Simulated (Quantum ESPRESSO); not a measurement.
# Angle-resolved view of the (001) face of LiPb (slab Li2Pb3), part 4 of 6

How far below the vacuum do the levels of the (001) face of LiPb (slab Li2Pb3) lie, and where along the normal do they sit?

Quantum ESPRESSO 7.5; DFT, PBEsol, plane waves, ultrasoft GBRV pseudopotentials, scalar-relativistic (the session's first sound run).

So far, work function, upper face (eV): step 4 (planar potential and vacuum level) 4.02.

### 5. Projected DOS and spectra (continued)

Sums over each group's atoms; left-over states aren't shared out by site. Site centres, by row:

```
       group  element  shell  occupied states  centre of occupied part (eV)  centre up to the window's top (eV)
     layer 1       Pb     5d            9.987                        -16.64                              -16.63
     layer 1       Pb     6s            1.629                        -7.285                              -6.446
     layer 1       Pb     6p            2.062                        -1.856                             0.05422
     layer 2       Li     2s           0.3145                        -5.561                              -2.002
     layer 2       Li     2p            1.208                        -5.346                              -2.873
     layer 3       Pb     5d            9.973                        -16.58                              -16.56
     layer 3       Pb     6s            1.359                        -7.511                              -6.021
     layer 3       Pb     6p             2.19                        -2.331                             -0.5106
other layers       Li     2s           0.3145                        -5.561                              -2.002
other layers       Li     2p            1.208                        -5.346                              -2.873
other layers       Pb     5d            9.987                        -16.64                              -16.63
other layers       Pb     6s            1.629                        -7.285                              -6.446
other layers       Pb     6p            2.062                        -1.856                             0.05422
```

Broadened DOS, unweighted empty DOS against E, zero at the Fermi level; read off at these points:

```csv
E (eV),"broadened DOS, unweighted empty DOS (states/eV/cell)"
-0.750,9.1e-4
-0.500,0.0268
-0.250,0.274
0.000,1.01
0.250,1.74
0.500,2.11
0.750,2.23
1.000,2.11
1.250,2.26
1.427,2.44
1.500,2.42
1.750,2.01
2.000,1.81
2.250,2.08
2.500,2.27
2.750,2.23
3.000,2.42
```

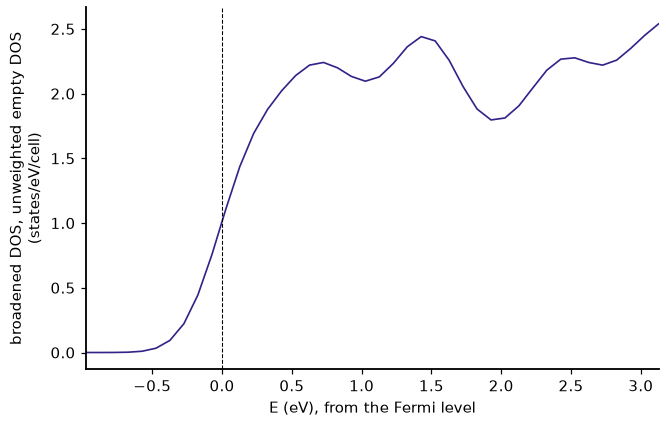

Broadened DOS, unweighted empty DOS against E.

Recipe: projected DOS times atomic cross section and asymmetry factor (linear light, 0° from the polarisation), occupied states only, Fermi edge at 300 K, a Lorentzian width of 0.1 eV growing by 0.03 eV per eV of binding energy, and a resolution of 0.35 eV. Each atom is damped by exp[−depth/(λ cos θ)], θ = 30° from the normal, λ from the universal curve. Curves are cut 10 eV under the photon energy, above any shell that the free atom's threshold puts out of reach, or at the lower edge of the window: 11.2 eV at 21.2 eV, 18.8 eV at 40.8 eV, 18.8 eV at 1486.7 eV and 18.8 eV at 9251.7 eV. Matrix elements of the solid and inelastic losses aren't modelled, nor non-dipole terms, which matter above 3 keV.

Share of each shell in the spectrum's area (%), by photon energy:

```
shell  21.2 eV  40.8 eV  1486.7 eV  9251.7 eV
Pb 5d      0.0     98.1       95.8       86.6
Pb 6s     12.7      0.0        2.4        8.4
Pb 6p     81.5      1.8        1.7        5.1
Li 2s      3.8      0.1        0.0        0.0
Li 2p      2.0      0.0        0.0        0.0
```

Cross sections used, in Mb an electron:

| shell | 21.2 eV | 40.8 eV | 1486.7 eV | 9251.7 eV |
| --- | --- | --- | --- | --- |
| Pb 5d | - | 4.5 | 0.0037 | 4.3e-5 |
| Pb 6s | 0.31 | 0.029 | 4.9e-4 | 2.0e-5 |
| Pb 6p | 0.99 | 0.16 | 2.8e-4 | 9.6e-6 |
| Li 2s | 0.47 | 0.14 | 1.1e-5 | 2.9e-8 |
| Li 2p | 0.075 | 0.011 | 3.3e-8 | 1.3e-11 |

At the Fermi level the DOS is 2.27 states/eV a cell, and on the broadened curves Pb 6p holds 80 % of the total there.

### 6. Bands by layer

The bands are solved at chosen points on the fixed potential, and their plane-wave coefficients give each state's share by layer.

bands.in

```
&control
  calculation = 'bands'
  prefix = 'pes'
  outdir = './tmp'
  pseudo_dir = './pp'
  verbosity = 'high'
/
&system
  ibrav = 0
  nat = 5
  ntyp = 2
  ecutwfc = 40.0
  ecutrho = 200.0
  occupations = 'smearing'
  nbnd = 33
  smearing = 'fd'
  degauss = 0.00367
/
&electrons
  conv_thr = 3e-08
  mixing_beta = 0.3
  electron_maxstep = 120
  mixing_mode = 'local-TF'
  diago_full_acc = .true.
/
ATOMIC_SPECIES
Pb 207.2000 pb_pbesol_v1.uspp.F.UPF
Li 6.9400 li_pbesol_v1.4.uspp.F.UPF
CELL_PARAMETERS angstrom
 3.541842850 0.000000000 0.000000000
 0.000000000 3.541842850 0.000000000
 0.000000000 0.000000000 21.083687330
ATOMIC_POSITIONS crystal
Pb 1.000000000 1.000000000 0.658668790
Li 0.500000000 0.500000000 0.575603860
Pb 1.000000000 1.000000000 0.500000000
Li 0.500000000 0.500000000 0.424396140
Pb 1.000000000 1.000000000 0.341331210
K_POINTS crystal
48
 0.50000000 0.50000000 0.00000000 1
 0.47500000 0.47500000 0.00000000 1
 0.45000000 0.45000000 0.00000000 1
 0.42500000 0.42500000 0.00000000 1
 0.40000000 0.40000000 0.00000000 1
 0.37500000 0.37500000 0.00000000 1
 ! [... 40 more points ...]
 0.50000000 0.42857143 0.00000000 1
 0.50000000 0.46428571 0.00000000 1
```

On the command line:

```
$ OMP_NUM_THREADS=1 mpirun -n 4 pw.x -nk 4 -in bands.in > bands.out
```

Output:

```text
[banner, memory and clock lines left out]
Program PWSCF v.7.5 starts

          URL

     Atomic positions and unit cell read from directory:
     ./tmp/pes.save/

     Message from routine setup:
     using ibrav=0 with symmetry is DISCOURAGED, use correct ibrav instead

     G-vector sticks info

     bravais-lattice index     =            0
     lattice parameter (alat)  =       6.6931  a.u.
     unit-cell volume          =    1784.8501 (a.u.)^3
     number of atoms/cell      =            5
     number of atomic types    =            2
     number of electrons       =        48.00
     number of Kohn-Sham states=           33
     kinetic-energy cutoff     =      40.0000  Ry
     charge density cutoff     =     200.0000  Ry
     Exchange-correlation= SLA  PW   PSX  PSC
                           (   1   4  10   8   0   0   0)

     celldm(1)=   6.693113  celldm(2)=   0.000000  celldm(3)=   0.000000
     celldm(4)=   0.000000  celldm(5)=   0.000000  celldm(6)=   0.000000

     crystal axes: (cart. coord. in units of alat)
               a(1) = (   1.000000   0.000000   0.000000 )
               a(2) = (   0.000000   1.000000   0.000000 )
               a(3) = (   0.000000   0.000000   5.952745 )

     reciprocal axes: (cart. coord. in units 2 pi/alat)
               b(1) = (  1.000000  0.000000  0.000000 )
               b(2) = (  0.000000  1.000000  0.000000 )
               b(3) = (  0.000000  0.000000  0.167990 )

     PseudoPot. # 1 for Pb read from file:
     ./pp/pb_pbesol_v1.uspp.F.UPF
     Pseudo is Ultrasoft + core correction, Zval = 14.0
     Generated by new atomic code, or converted to UPF format
     Using radial grid of  899 points,  6 beta functions with:
                l(1) =   0
                l(2) =   0
                l(3) =   1
                l(4) =   1
                l(5) =   2
                l(6) =   2
     Q(r) pseudized with  6 coefficients,  rinner =    1.000   1.000   1.000
                                                       1.000   1.000

     PseudoPot. # 2 for Li read from file:
     ./pp/li_pbesol_v1.4.uspp.F.UPF
     Pseudo is Ultrasoft, Zval =  3.0
     Generated by new atomic code, or converted to UPF format
     Using radial grid of  751 points,  5 beta functions with:
                l(1) =   0
                l(2) =   0
                l(3) =   0
                l(4) =   1
                l(5) =   1
     Q(r) pseudized with 10 coefficients,  rinner =    1.150   1.150   1.150

     atomic species   valence    mass     pseudopotential
     Pb               14.00   207.20000     Pb( 1.00)
     Li                3.00     6.94000     Li( 1.00)

     16 Sym. Ops., with inversion, found

                                    s                        frac. trans.

      isym =  1     identity

 cryst.   s( 1) = (     1          0          0      )
                  (     0          1          0      )
                  (     0          0          1      )

 cart.    s( 1) = (  1.0000000  0.0000000  0.0000000 )
                  (  0.0000000  1.0000000  0.0000000 )
                  (  0.0000000  0.0000000  1.0000000 )

      isym =  2     180 deg rotation - cart. axis [0,0,1]

 cryst.   s( 2) = (    -1          0          0      )
                  (     0         -1          0      )
                  (     0          0          1      )

 cart.    s( 2) = ( -1.0000000  0.0000000  0.0000000 )
                  (  0.0000000 -1.0000000  0.0000000 )
                  (  0.0000000  0.0000000  1.0000000 )

      isym =  3     180 deg rotation - cart. axis [0,1,0]

 cryst.   s( 3) = (    -1          0          0      )
                  (     0          1          0      )
                  (     0          0         -1      )

 cart.    s( 3) = ( -1.0000000  0.0000000  0.0000000 )
                  (  0.0000000  1.0000000  0.0000000 )
                  (  0.0000000  0.0000000 -1.0000000 )

      isym =  4     180 deg rotation - cart. axis [1,0,0]

 cryst.   s( 4) = (     1          0          0      )
                  (     0         -1          0      )
                  (     0          0         -1      )

 cart.    s( 4) = (  1.0000000  0.0000000  0.0000000 )
                  (  0.0000000 -1.0000000  0.0000000 )
                  (  0.0000000  0.0000000 -1.0000000 )

      isym =  5     180 deg rotation - cart. axis [1,1,0]

 cryst.   s( 5) = (     0          1          0      )
[...]
cart.    s( 5) = (  0.0000000  1.0000000  0.0000000 )
[...]
isym =  6     180 deg rotation - cart. axis [1,-1,0]

 cryst.   s( 6) = (     0         -1          0      )
[...]
cart.    s( 6) = (  0.0000000 -1.0000000  0.0000000 )
[...]
isym =  7      90 deg rotation - cart. axis [0,0,-1]

 cryst.   s( 7) = (     0         -1          0      )
[...]
cart.    s( 7) = (  0.0000000  1.0000000  0.0000000 )
[...]
isym =  8      90 deg rotation - cart. axis [0,0,1]

 cryst.   s( 8) = (     0          1          0      )
[...]
cart.    s( 8) = (  0.0000000 -1.0000000  0.0000000 )
[...]
isym =  9     inversion

 cryst.   s( 9) = (    -1          0          0      )
[...]
cart.    s( 9) = ( -1.0000000  0.0000000  0.0000000 )
[...]
isym = 10     inv. 180 deg rotation - cart. axis [0,0,1]

 cryst.   s(10) = (     1          0          0      )
[...]
cart.    s(10) = (  1.0000000  0.0000000  0.0000000 )
[...]
isym = 11     inv. 180 deg rotation - cart. axis [0,1,0]

 cryst.   s(11) = (     1          0          0      )
[...]
cart.    s(11) = (  1.0000000  0.0000000  0.0000000 )
[...]
isym = 12     inv. 180 deg rotation - cart. axis [1,0,0]

 cryst.   s(12) = (    -1          0          0      )
[...]
cart.    s(12) = ( -1.0000000  0.0000000  0.0000000 )
[...]
isym = 13     inv. 180 deg rotation - cart. axis [1,1,0]

 cryst.   s(13) = (     0         -1          0      )
[...]
cart.    s(13) = (  0.0000000 -1.0000000  0.0000000 )
[...]
isym = 14     inv. 180 deg rotation - cart. axis [1,-1,0]

 cryst.   s(14) = (     0          1          0      )
[...]
cart.    s(14) = (  0.0000000  1.0000000  0.0000000 )
[...]
isym = 15     inv.  90 deg rotation - cart. axis [0,0,-1]

 cryst.   s(15) = (     0          1          0      )
                  (    -1          0          0      )
                  (     0          0         -1      )

[...]
k(    4) = (   0.4250000   0.4250000   0.0000000), wk =   0.0416667
        k(    5) = (   0.4000000   0.4000000   0.0000000), wk =   0.0416667
        k(    6) = (   0.3750000   0.3750000   0.0000000), wk =   0.0416667
        k(    7) = (   0.3500000   0.3500000   0.0000000), wk =   0.0416667
        k(    8) = (   0.3250000   0.3250000   0.0000000), wk =   0.0416667
        k(    9) = (   0.3000000   0.3000000   0.0000000), wk =   0.0416667
        k(   10) = (   0.2750000   0.2750000   0.0000000), wk =   0.0416667
        k(   11) = (   0.2500000   0.2500000   0.0000000), wk =   0.0416667
        k(   12) = (   0.2250000   0.2250000   0.0000000), wk =   0.0416667
        k(   13) = (   0.2000000   0.2000000   0.0000000), wk =   0.0416667
        k(   14) = (   0.1750000   0.1750000   0.0000000), wk =   0.0416667
        k(   15) = (   0.1500000   0.1500000   0.0000000), wk =   0.0416667
        k(   16) = (   0.1250000   0.1250000   0.0000000), wk =   0.0416667
[...]
cryst. coord.
[...]
k(   41) = (   0.5000000   0.2142857   0.0000000), wk =   0.0416667
        k(   42) = (   0.5000000   0.2500000   0.0000000), wk =   0.0416667
        k(   43) = (   0.5000000   0.2857143   0.0000000), wk =   0.0416667
        k(   44) = (   0.5000000   0.3214286   0.0000000), wk =   0.0416667
        k(   45) = (   0.5000000   0.3571429   0.0000000), wk =   0.0416667
        k(   46) = (   0.5000000   0.3928571   0.0000000), wk =   0.0416667
        k(   47) = (   0.5000000   0.4285714   0.0000000), wk =   0.0416667
        k(   48) = (   0.5000000   0.4642857   0.0000000), wk =   0.0416667

     Dense  grid:    85143 G-vectors     FFT dimensions: (  32,  32, 180)

     Smooth grid:    61025 G-vectors     FFT dimensions: (  27,  27, 162)

     Dynamical RAM for                 wfc:       3.84 MB

     Dynamical RAM for     wfc (w. buffer):       3.84 MB

     Dynamical RAM for           str. fact:       2.60 MB

     Dynamical RAM for           local pot:       0.00 MB

     Dynamical RAM for          nlocal pot:       8.38 MB

     Dynamical RAM for                qrad:       2.27 MB

     Dynamical RAM for          rho,v,vnew:       8.12 MB

     Dynamical RAM for           G-vectors:       5.34 MB

     Dynamical RAM for          h,s,v(r/c):       0.20 MB

     Dynamical RAM for          <psi|beta>:       0.04 MB

     Dynamical RAM for                 psi:       7.68 MB

     Dynamical RAM for                hpsi:       7.68 MB

     Dynamical RAM for                spsi:       7.68 MB

     Dynamical RAM for      wfcinit/wfcrot:       7.70 MB

     Dynamical RAM for           addusdens:      62.36 MB

     Check: negative core charge=   -0.000007

     The potential is recalculated from file :
     ./tmp/pes.save/charge-density

     negative rho (up, down):  5.124E-02 0.000E+00
     Starting wfcs are   37 randomized atomic wfcs

     Band Structure Calculation
     Davidson diagonalization with overlap

     Computing kpt #:     1  of    12 on this pool

     Computing kpt #:     2  of    12 on this pool

     Computing kpt #:     3  of    12 on this pool

     Computing kpt #:     4  of    12 on this pool

     Computing kpt #:     5  of    12 on this pool
     c_bands:  1 eigenvalues not converged

     Computing kpt #:     6  of    12 on this pool

     Computing kpt #:     7  of    12 on this pool
     c_bands:  1 eigenvalues not converged

     Computing kpt #:     8  of    12 on this pool
     c_bands:  1 eigenvalues not converged

     Computing kpt #:     9  of    12 on this pool

     Computing kpt #:    10  of    12 on this pool

     Computing kpt #:    11  of    12 on this pool
     c_bands:  1 eigenvalues not converged

     Computing kpt #:    12  of    12 on this pool

     ethr =  6.25E-11,  avg # of iterations =112.4

     End of band structure calculation

          k = 0.5000 0.5000 0.0000 (  7692 PWs)   bands (ev):

   -43.9674 -43.9652 -14.9709 -14.9709 -14.9589 -14.9545 -14.9398 -14.9376
   -14.9351 -14.9351 -14.8511 -14.8379 -14.8379 -14.6711 -14.6707 -14.6511
   -14.6401  -5.5203  -4.7706  -3.9653  -0.8036  -0.8036   0.4490   0.4490
     1.3855   1.3855   1.9825   4.1736   4.4263   5.1201   5.1778   5.8560
     5.8560

          k = 0.4750 0.4750 0.0000 (  7694 PWs)   bands (ev):

   -43.9674 -43.9652 -14.9704 -14.9704 -14.9595 -14.9533 -14.9387 -14.9365
   -14.9346 -14.9346 -14.8518 -14.8375 -14.8375 -14.6734 -14.6731 -14.6519
   -14.6425  -5.5559  -4.8021  -3.9966  -0.7852  -0.7695   0.4674   0.4701
     1.3891   1.4049   1.9429   4.2195   4.3886   5.1555   5.2409   5.8690
     5.9139

          k = 0.4500 0.4500 0.0000 (  7664 PWs)   bands (ev):

   -43.9674 -43.9653 -14.9688 -14.9688 -14.9614 -14.9497 -14.9353 -14.9338
   -14.9333 -14.9327 -14.8539 -14.8363 -14.8363 -14.6804 -14.6800 -14.6544
   -14.6498  -5.6587  -4.8935  -4.0879  -0.7302  -0.6712   0.5225   0.5315
     1.4033   1.4630   1.8300   4.2507   4.3834   5.2676   5.4279   5.9082
     6.0727

          k = 0.4250 0.4250 0.0000 (  7662 PWs)   bands (ev):

   -43.9675 -43.9653 -14.9663 -14.9662 -14.9644 -14.9438 -14.9315 -14.9312
   -14.9299 -14.9274 -14.8573 -14.8344 -14.8342 -14.6918 -14.6913 -14.6616
   -14.6585  -5.8175  -5.0369  -4.2318  -0.6389  -0.5192   0.6139   0.6278
     1.4351   1.5594   1.6597   4.0787   4.6031   5.4641   5.7319   5.9735
     6.2995

          k = 0.4000 0.4000 0.0000 (  7658 PWs)   bands (ev):

[...]
6.5431

          k = 0.3750 0.3750 0.0000 (  7624 PWs)   bands (ev):

[...]
6.6352

          k = 0.3500 0.3500 0.0000 (  7634 PWs)   bands (ev):

[...]
7.1744

          k = 0.3250 0.3250 0.0000 (  7622 PWs)   bands (ev):

[...]
7.5308

          k = 0.3000 0.3000 0.0000 (  7600 PWs)   bands (ev):

[...]
7.3182

          k = 0.2750 0.2750 0.0000 (  7612 PWs)   bands (ev):

[...]
7.4485

          k = 0.2500 0.2500 0.0000 (  7622 PWs)   bands (ev):

[...]
7.7800

          k = 0.2250 0.2250 0.0000 (  7613 PWs)   bands (ev):

[...]
7.6504

          k = 0.2000 0.2000 0.0000 (  7617 PWs)   bands (ev):

[...]
7.7397

          k = 0.1750 0.1750 0.0000 (  7633 PWs)   bands (ev):

[...]
8.0622

          k = 0.1500 0.1500 0.0000 (  7629 PWs)   bands (ev):

[...]
8.4049

          k = 0.1250 0.1250 0.0000 (  7637 PWs)   bands (ev):

[...]
8.7418

[...]
k = 0.5000 0.2143 0.0000 (  7602 PWs)   bands (ev):

[...]
7.5247

          k = 0.5000 0.2500 0.0000 (  7598 PWs)   bands (ev):

[...]
7.1467

          k = 0.5000 0.2857 0.0000 (  7626 PWs)   bands (ev):

[...]
6.9396

          k = 0.5000 0.3214 0.0000 (  7638 PWs)   bands (ev):

[...]
6.5176

          k = 0.5000 0.3571 0.0000 (  7642 PWs)   bands (ev):

[...]
6.5805

          k = 0.5000 0.3929 0.0000 (  7658 PWs)   bands (ev):

[...]
6.3963

          k = 0.5000 0.4286 0.0000 (  7662 PWs)   bands (ev):

   -43.9674 -43.9653 -14.9713 -14.9663 -14.9614 -14.9496 -14.9356 -14.9353
   -14.9329 -14.9312 -14.8540 -14.8384 -14.8342 -14.6808 -14.6800 -14.6570
   -14.6470  -5.6578  -4.8927  -4.0864  -0.8799  -0.5188   0.3473   0.7066
     1.2115   1.6603   1.8343   4.2776   4.3568   5.2453   5.4272   5.8881
     6.1165

          k = 0.5000 0.4643 0.0000 (  7692 PWs)   bands (ev):

   -43.9674 -43.9652 -14.9710 -14.9697 -14.9595 -14.9532 -14.9386 -14.9365
   -14.9352 -14.9341 -14.8518 -14.8380 -14.8370 -14.6735 -14.6731 -14.6520
   -14.6424  -5.5564  -4.8025  -3.9970  -0.8232  -0.7305   0.4227   0.5155
     1.3392   1.4556   1.9425   4.2212   4.3871   5.1545   5.2417   5.8617
     5.9240

     XML data file, pseudopotentials, collected wavefunctions

                                        0.00s GPU  (    1347 calls)
```

Elapsed: 94 s, on 4 MPI ranks of Intel Xeon Platinum 8488C (Sapphire Rapids), shared host; 6.3 min of CPU time.

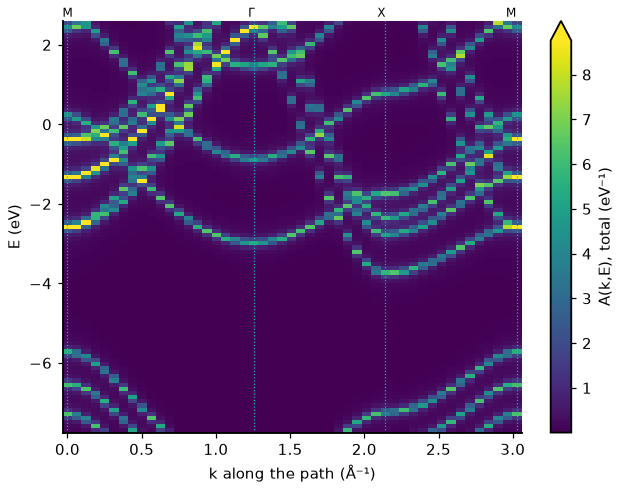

A(k,E), total over k along the path and E. Zero: Fermi level.

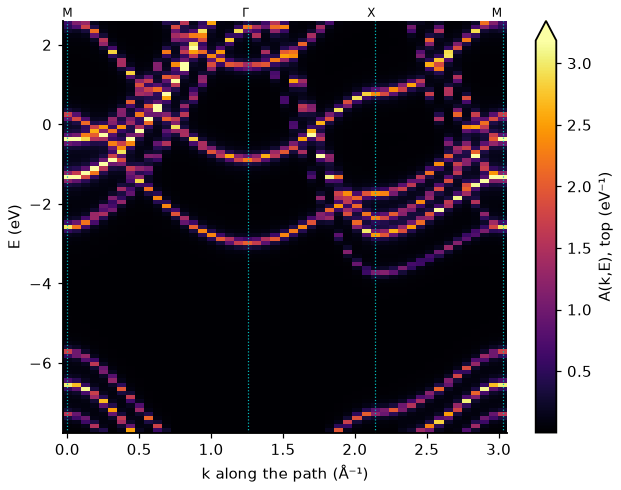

A(k,E), top over k along the path and E. Zero: Fermi level.

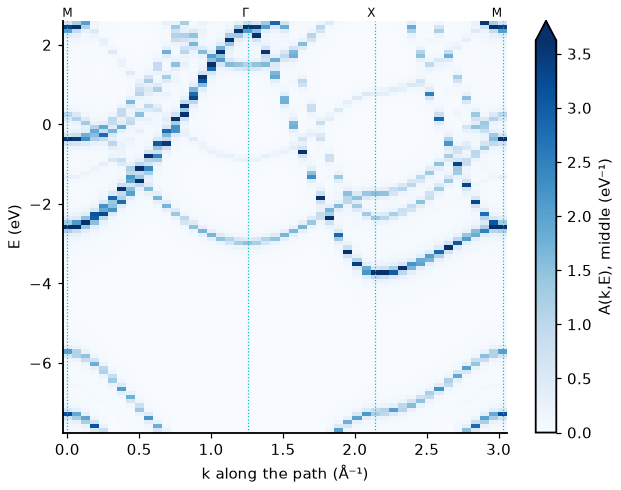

A(k,E), middle over k along the path and E. Zero: Fermi level.

Peaks of A(k,E) at the labelled points: for each region the eleven nearest the zero at most, each over 6 % of that point's highest, and the highest may be left out; weight and spread sum the levels within three half widths or 0.3 eV, so near peaks share levels. Peaks of the spectral function, the first 40 of 50 rows:

| point | weight on | E (eV) | A (1/eV) | weight near the peak | rms spread of levels (eV) |
| --- | --- | --- | --- | --- | --- |
| M | total | -7.28 | 6.231 | 1 | 0 |
| M | total | -6.54 | 6.42 | 1 | 0 |
| M | total | -5.74 | 6.297 | 1 | 0 |
| M | total | -2.58 | 12.43 | 2 | 0 |
| M | total | -1.32 | 12.8 | 2 | 0 |
| M | total | -0.38 | 12.79 | 2 | 0 |
| M | total | 0.22 | 6.402 | 1 | 0 |
| M | total | 2.4 | 6.566 | 2 | 0.126 |
| M | top | -7.28 | 1.541 | 0.246 | 0 |
| M | top | -6.54 | 3.169 | 0.496 | 0 |
| M | top | -5.74 | 1.98 | 0.314 | 0 |
| M | top | -2.58 | 2.907 | 0.467 | 0 |
| M | top | -1.32 | 6.262 | 0.98 | 0 |
| M | top | -0.38 | 4.579 | 0.715 | 0 |
| M | top | 0.22 | 2.444 | 0.382 | 0 |
| M | top | 2.4 | 0.572 | 0.539 | 0.085 |
| M | middle | -7.28 | 3.149 | 0.508 | 0 |
| M | middle | -5.74 | 2.337 | 0.372 | 0 |
| M | middle | -2.58 | 6.612 | 1.066 | 0 |
| M | middle | -0.38 | 3.633 | 0.57 | 0 |
| M | middle | 0.22 | 1.513 | 0.236 | 0 |
| M | middle | 2.4 | 5.422 | 0.922 | 0.064 |
| Γ | total | -2.98 | 6.278 | 1 | 0 |
| Γ | total | -0.88 | 6.242 | 1 | 0 |
| Γ | total | 1.46 | 6.385 | 1 | 0 |
| Γ | total | 2.42 | 12.72 | 2 | 0 |
| Γ | top | -2.98 | 2.301 | 0.366 | 0 |
| Γ | top | -0.88 | 2.94 | 0.471 | 0 |
| Γ | top | 1.46 | 2.252 | 0.353 | 0 |
| Γ | top | 2.42 | 2.91 | 0.456 | 0 |
| Γ | middle | -2.98 | 1.675 | 0.267 | 0 |
| Γ | middle | 1.46 | 1.804 | 0.282 | 0 |
| Γ | middle | 2.42 | 6.892 | 1.087 | 0 |
| X | total | -7.24 | 6.365 | 1 | 0 |
| X | total | -3.74 | 6.391 | 1 | 0 |
| X | total | -2.76 | 6.474 | 1 | 0 |
| X | total | -2.36 | 6.294 | 1 | 0 |
| X | total | -1.74 | 6.42 | 1 | 0 |
| X | total | 0.8 | 6.336 | 1 | 0 |
| X | top | -7.24 | 2.095 | 0.329 | 0 |

(Part 4 of 6 ends here.)

[Logs are printed without paths, hosts, clocks, repeated set-up lines and the standing remarks that a program may print on its own settings, such as how far it seeks lower states.]

[Hosts, paths, dates, database ids (printed as entryN), source tags and the programs' standing remarks are cut or masked in the printed files.]

[Maps of the electrostatic potential energy from the unnamed code leave out the sawtooth potential of an applied field or a dipole correction, so their vacuum need not be flat; work functions include it.]
